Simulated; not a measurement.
# BO (doublet): wave-function methods side by side at distance B1–O2 = 0.963 Å, 6-31G, part 2 of 2

Gaussian basis; 6-31G, core rule «outside noble gas», up to 2 orbitals frozen. The steps go on from the part before.

## Step 9: CISDTQ

Input file in.yaml:

```yaml
crystal:
  periodic: [false, false, false]
  atoms:
    - {symbol: B, position_ang: [0.000000, 0.000000, 0.000000]}
    - {symbol: O, position_ang: [0.000000, 0.000000, 0.963000]}
basis:
  gaussian: {orbitals: 6-31G}
magnetization: {spin_polarized: false, initial_magnetization: 1}
correlation: {active_space: {ras: {orbitals: [4, 1, 11], electrons: 9, max_holes: 4, max_particles: 4}, fixed_orbitals: true}}
```

Launch:

```sh
> dft run in.yaml --threads 1 --pin off --events-out ev --progress --plain --max-ram 2393MiB
```

The program printed:

```text
Functional definition: HF
  name "HF"
  cite "Fock, Z. Phys. 61, 126 (1930) doi:10.1007/BF01340294"
  parent pbe
  exchange = exact_x
  correlation = 0
202 factors; integrals over basis functions are off by at most 1.4e-4 eV
mean field evaluation 1: about -2698.1361 eV, gradient 4.1e1 eV
mean field evaluation 2: about -2698.1492 eV, gradient 4.1e1 eV
mean field evaluation 4: about -2701.9988 eV, gradient 2.4e0 eV
mean field evaluation 8: about -2702.0366 eV, gradient 4.8e-5 eV
a density is far from that of the atoms, so the factors are made again for it
221 factors; integrals over basis functions are off by at most 2.9e-5 eV
mean field evaluation 16: about -2702.0367 eV, gradient 7.9e-4 eV
mean field evaluation 32: about -2702.0367 eV, gradient 3.3e-6 eV
mean field -2702.03673962 eV, -99.2980186746 hartree, gradient 3.3e-6 eV, S^2 0.750000; 1 other end points of the search recorded, 0 dependent functions left out
reference -2702.03673962 eV, -99.2980186746 hartree; 7, 6 occupied and 11, 12 virtual orbitals, 221 factors
state -2706.30981818 eV, -99.4550514153 hartree
Total energy: -2706.30981818 eV, -99.4550514153 hartree
```

Run time: 2.5 s. Hardware: 1 thread of Arm Neoverse V1, shared host.

From the report: 130,958 determinants.

## Step 10: CCSDTQ on ROHF

Changes to in.yaml since step 9:

```diff
@@ -8,2 +8,2 @@
 magnetization: {spin_polarized: false, initial_magnetization: 1}
-correlation: {active_space: {ras: {orbitals: [4, 1, 11], electrons: 9, max_holes: 4, max_particles: 4}, fixed_orbitals: true}}
+correlation: {method: ccsdtq, electrons: outside_noble_gas}
```

The command is unchanged.

The program printed (excerpt; [...] marks lines left out):

```text
Functional definition: HF
  name "HF"
  cite "Fock, Z. Phys. 61, 126 (1930) doi:10.1007/BF01340294"
  parent pbe
[...]
341 factors; integrals over basis functions are off by at most 9.8e-8 eV
[...]
mean field -2702.03675556 eV, -99.2980192605 hartree, gradient 1.8e-6 eV, S^2 0.750000; 0 other end points of the search recorded, 0 dependent functions left out
2 core orbitals not correlated: weight in the atoms' cores, before any rotation towards them, 1.000 or more for the frozen orbitals, at most 0.000 for the correlated occupied ones
reference -2702.03675556 eV, -99.2980192605 hartree; 5, 4 occupied and 11, 12 virtual orbitals, 341 factors
second order -4.01597409 eV of doubles, -0.02738977 eV of singles
cycle   1  -3.96702673 eV  change    7.8e-2 eV  update   7.0e-2
[...]
cycle  16  -4.28275568 eV  change   -6.0e-7 eV  update   3.5e-7
Total energy: -2706.31951124 eV, -99.4554076287 hartree
```

It took 24 s on 1 thread of Arm Neoverse V1, shared host; peak memory 0.28 GiB.

From the report: correlation -4.2828 eV; T1 0.020; largest double amplitude 0.06.

## Step 11: CCSDTQ on UHF

Changes to in.yaml since step 10:

```diff
@@ -7,3 +7,3 @@
   gaussian: {orbitals: 6-31G}
-magnetization: {spin_polarized: false, initial_magnetization: 1}
+magnetization: {spin_polarized: true, initial_magnetization: 1}
 correlation: {method: ccsdtq, electrons: outside_noble_gas}
```

Launched as before.

The program printed (excerpt; [...] marks lines left out):

```text
Functional definition: HF
  name "HF"
  cite "Fock, Z. Phys. 61, 126 (1930) doi:10.1007/BF01340294"
  parent pbe
[...]
341 factors; integrals over basis functions are off by at most 9.8e-8 eV
[...]
mean field -2702.12571348 eV, -99.3012884037 hartree, gradient 1.6e-6 eV, S^2 0.774378; 0 other end points of the search recorded, 0 dependent functions left out
2 core orbitals not correlated: weight in the atoms' cores, before any rotation towards them, 1.000 or more for the frozen orbitals, at most 0.000 for the correlated occupied ones
reference -2702.12571348 eV, -99.3012884037 hartree; 5, 4 occupied and 11, 12 virtual orbitals, 341 factors
second order -3.96975989 eV of doubles, -0.00000000 eV of singles
cycle   1  -3.88283903 eV  change    8.7e-2 eV  update   6.6e-2
[...]
cycle  16  -4.19388821 eV  change   -5.3e-7 eV  update   4.2e-7
Total energy: -2706.31960169 eV, -99.4554109529 hartree
```

Run time: 24 s. Hardware: 1 thread of Arm Neoverse V1, shared host; peak memory 0.28 GiB.

From the report: ⟨S²⟩ of the determinant 0.774 (pure doublet: 0.75); correlation -4.1939 eV; T1 0.016; largest double amplitude 0.06.

## Step 12: CASSCF and MRCISD+Q, 3 electrons in 3 orbitals

Input file in.yaml:

```yaml
crystal:
  periodic: [false, false, false]
  atoms:
    - {symbol: B, position_ang: [0.000000, 0.000000, 0.000000]}
    - {symbol: O, position_ang: [0.000000, 0.000000, 0.963000]}
basis:
  gaussian: {orbitals: 6-31G}
magnetization: {spin_polarized: false, initial_magnetization: 1}
correlation: {method: fic_mrcisd_q, electrons: outside_noble_gas, active_space: {window: {electrons: 3, orbitals: 3}}}
```

Launched as before.

The program printed (excerpt; [...] marks lines left out):

```text
Functional definition: HF
  name "HF"
  cite "Fock, Z. Phys. 61, 126 (1930) doi:10.1007/BF01340294"
  parent pbe
[...]
202 factors; integrals over basis functions are off by at most 1.4e-4 eV
[...]
a density is far from that of the atoms, so the factors are made again for it
221 factors; integrals over basis functions are off by at most 2.9e-5 eV
[...]
mean field -2702.03673962 eV, -99.2980186746 hartree, gradient 3.3e-6 eV, S^2 0.750000; 1 other end points of the search recorded, 0 dependent functions left out
reference -2702.03673962 eV, -99.2980186746 hartree; 7, 6 occupied and 11, 12 virtual orbitals, 221 factors
state -2702.59429551 eV, -99.3185084757 hartree
contracted CI cycle   1: correlation 0.00000000 eV, 0.0000000000 hartree, residual 1.82e1 eV
contracted CI cycle   2: correlation -3.30039323 eV, -0.1212872142 hartree, residual 3.31e0 eV
contracted CI cycle   3: correlation -3.47714598 eV, -0.1277827581 hartree, residual 9.06e-1 eV
contracted CI cycle   4: correlation -3.48993913 eV, -0.1282528974 hartree, residual 2.32e-1 eV
contracted CI cycle   5: correlation -3.49092403 eV, -0.1282890919 hartree, residual 8.47e-2 eV
contracted CI cycle   6: correlation -3.49105492 eV, -0.1282939019 hartree, residual 3.51e-2 eV
contracted CI cycle   7: correlation -3.49108760 eV, -0.1282951029 hartree, residual 1.77e-2 eV
contracted CI cycle   8: correlation -3.49109355 eV, -0.1282953216 hartree, residual 6.38e-3 eV
contracted CI cycle   9: correlation -3.49109418 eV, -0.1282953449 hartree, residual 1.75e-3 eV
contracted CI cycle  10: correlation -3.49109424 eV, -0.1282953468 hartree, residual 4.53e-4 eV
state -2702.59429551 eV, -99.3185084757 hartree; corrected -2706.25823390 eV, -99.4531557281 hartree
Total energy: -2706.25823390 eV, -99.4531557281 hartree
```

It took 0.45 s on 1 thread of Arm Neoverse V1, shared host.

From the report: 5 determinants; active occupations 1.97, 1.00, 0.03.

## Step 13: CASSCF and NEVPT2, 3 electrons in 3 orbitals

Input file in.yaml:

```yaml
crystal:
  periodic: [false, false, false]
  atoms:
    - {symbol: B, position_ang: [0.000000, 0.000000, 0.000000]}
    - {symbol: O, position_ang: [0.000000, 0.000000, 0.963000]}
basis:
  gaussian: {orbitals: 6-31G}
magnetization: {spin_polarized: false, initial_magnetization: 1}
correlation: {method: sc_nevpt2, electrons: outside_noble_gas, active_space: {window: {electrons: 3, orbitals: 3}}}
```

The command is unchanged.

The program printed (excerpt; [...] marks lines left out):

```text
Functional definition: HF
  name "HF"
  cite "Fock, Z. Phys. 61, 126 (1930) doi:10.1007/BF01340294"
  parent pbe
[...]
202 factors; integrals over basis functions are off by at most 1.4e-4 eV
[...]
a density is far from that of the atoms, so the factors are made again for it
221 factors; integrals over basis functions are off by at most 2.9e-5 eV
[...]
mean field -2702.03673962 eV, -99.2980186746 hartree, gradient 3.3e-6 eV, S^2 0.750000; 1 other end points of the search recorded, 0 dependent functions left out
reference -2702.03673962 eV, -99.2980186746 hartree; 7, 6 occupied and 11, 12 virtual orbitals, 221 factors
state -2702.59429551 eV, -99.3185084757 hartree
state -2702.59429551 eV, -99.3185084757 hartree; corrected -2706.19541343 eV, -99.4508471184 hartree
Total energy: -2706.19541343 eV, -99.4508471184 hartree
```

Wall time 0.21 s (1 thread of Arm Neoverse V1, shared host).

From the report: 5 determinants; active occupations 1.97, 1.00, 0.03.

## Step 14: Full CI

Changes to in.yaml since step 13:

```diff
@@ -8,2 +8,2 @@
 magnetization: {spin_polarized: false, initial_magnetization: 1}
-correlation: {method: sc_nevpt2, electrons: outside_noble_gas, active_space: {window: {electrons: 3, orbitals: 3}}}
+correlation: {method: fci, electrons: outside_noble_gas}
```

The command is unchanged.

The program printed:

```text
Functional definition: HF
  name "HF"
  cite "Fock, Z. Phys. 61, 126 (1930) doi:10.1007/BF01340294"
  parent pbe
  exchange = exact_x
  correlation = 0
341 factors; integrals over basis functions are off by at most 9.8e-8 eV
mean field evaluation 1: about -2698.1361 eV, gradient 4.1e1 eV
mean field evaluation 2: about -2698.1493 eV, gradient 4.1e1 eV
mean field evaluation 4: about -2701.9990 eV, gradient 2.4e0 eV
mean field evaluation 8: about -2702.0368 eV, gradient 4.8e-5 eV
mean field -2702.03675556 eV, -99.2980192605 hartree, gradient 1.8e-6 eV, S^2 0.750000; 0 other end points of the search recorded, 0 dependent functions left out
mean field evaluation 16: about -2698.1206 eV, gradient 3.0e1 eV
2 core orbitals not correlated: weight in the atoms' cores, before any rotation towards them, 1.000 or more for the frozen orbitals, at most 0.000 for the correlated occupied ones
reference -2702.03675556 eV, -99.2980192605 hartree; 5, 4 occupied and 11, 12 virtual orbitals, 341 factors
state -2706.31999550 eV, -99.4554254249 hartree
Total energy: -2706.31999550 eV, -99.4554254249 hartree
```

It took 16 s on 1 thread of Arm Neoverse V1, shared host; peak memory 0.26 GiB.

From the report: 1,989,600 determinants, symmetry A1.

## Step 15: How many determinants matter

Natural occupations of the FCI state about the gap (report; correlated orbitals 1 to 10): 1.989, 1.981, 1.955, 1.955, 0.997, 0.040, 0.040, 0.014, 0.011, 0.005. The count of effectively unpaired electrons, Σ n²(2 − n)², is 1.03; a single determinant of this spin has 1.

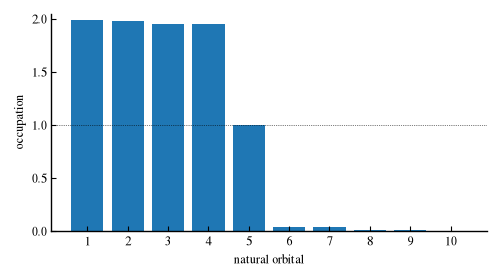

Natural occupations of the FCI state.

## Step 16: Misses and costs

The yardstick is full CI for this spin, exact in this basis with these frozen cores. Rows without a time come out of other runs: HF, MP2 and CCSD of CCSD(T), CCSDT of CCSDT(Q), CASSCF and MRCISD of the multireference runs.

Differences are taken before rounding.

```csv
method,energy from the lowest RHF (kJ/mol),from FCI (kJ/mol),time
RHF,0.0,+413.3,
UHF,-8.6,+404.7,
RMP2,-390.1,+23.1,
UMP2,-391.6,+21.7,
CISD,-385.1,+28.1,0.51 s
RCCSD,-402.8,+10.4,
UCCSD,-402.8,+10.5,
RCCSD(T),-411.3,+2.0,0.36 s
UCCSD(T),-411.2,+2.1,0.36 s
BCCD(T),-411.3,+2.0,0.48 s
RCCSDT,-412.3,+1.0,
UCCSDT,-412.3,+1.0,
CISDTQ,-412.3,+1.0,2.5 s
RCCSDT(Q),-413.3,-0.1,4.1 s
UCCSDT(Q),-413.4,-0.1,3.4 s
RCCSDTQ,-413.2,0.0,24 s
UCCSDTQ,-413.2,0.0,24 s
CASSCF pair,-53.8,+359.5,
NEVPT2 pair,-401.3,+12.0,0.21 s
MRCISD pair,-390.6,+22.6,
MRCISD+Q pair,-407.3,+6.0,0.45 s
FCI,-413.3,0,16 s
```

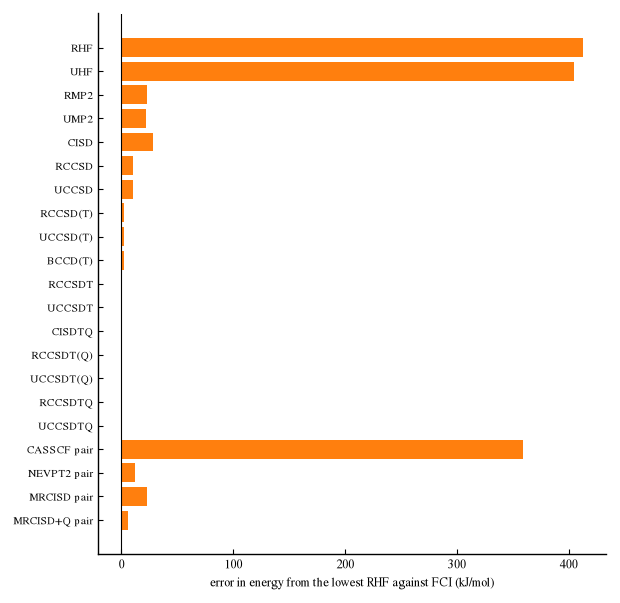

Error of each method against FCI.

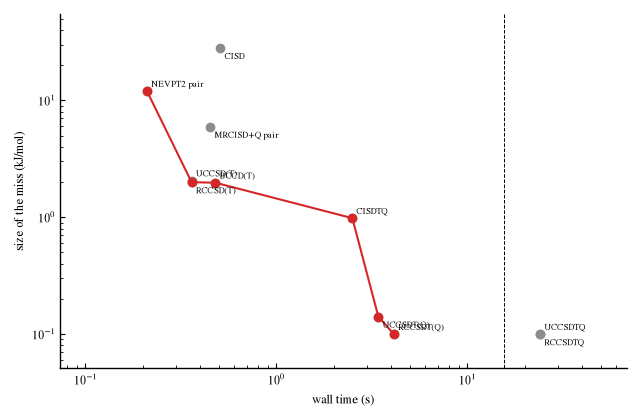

Miss against cost. Red marks the levels that no quicker level drawn beats (of those quicker than the yardstick), and the dashed line is the time of FCI. Misses under 0.1 kJ/mol are drawn at that value. Times are from a shared host. Runs this short are mostly start-up, so their order is noise.

## Step 17: Summary of results

The summary covers parts 1 to 2.

| quantity | value |
| --- | --- |
| FCI below the RHF energy | -4.2833 eV |
| RMP2 from FCI | +23.1 kJ/mol |
| UMP2 from FCI | +21.7 kJ/mol |
| RCCSD from FCI | +10.4 kJ/mol |
| RCCSD(T) from FCI | +2.0 kJ/mol |
| UCCSD(T) from FCI | +2.1 kJ/mol |
| RCCSDT(Q) from FCI | -0.1 kJ/mol |
| UCCSDT(Q) from FCI | -0.1 kJ/mol |
| NEVPT2 pair from FCI | +12.0 kJ/mol |
| MRCISD+Q pair from FCI | +6.0 kJ/mol |
| levels within 1 kcal/mol (43 meV) | RCCSD(T), UCCSD(T), BCCD(T), RCCSDT, UCCSDT, CISDTQ, RCCSDT(Q), UCCSDT(Q), RCCSDTQ, UCCSDTQ |
| T1 diagnostic | 0.022 |
| effectively unpaired electrons | 1.03 |

In words: RCCSD(T) misses by +2.0 kJ/mol, 0.5 % of the correlation energy. One determinant dominates. Of the multireference levels listed MRCISD+Q pair comes nearest in total energy (+6.0 kJ/mol), which doesn't show that its space is the better one. These misses are within one basis, not against nature; the frozen cores of restricted and unrestricted runs differ, which can shift their rows.
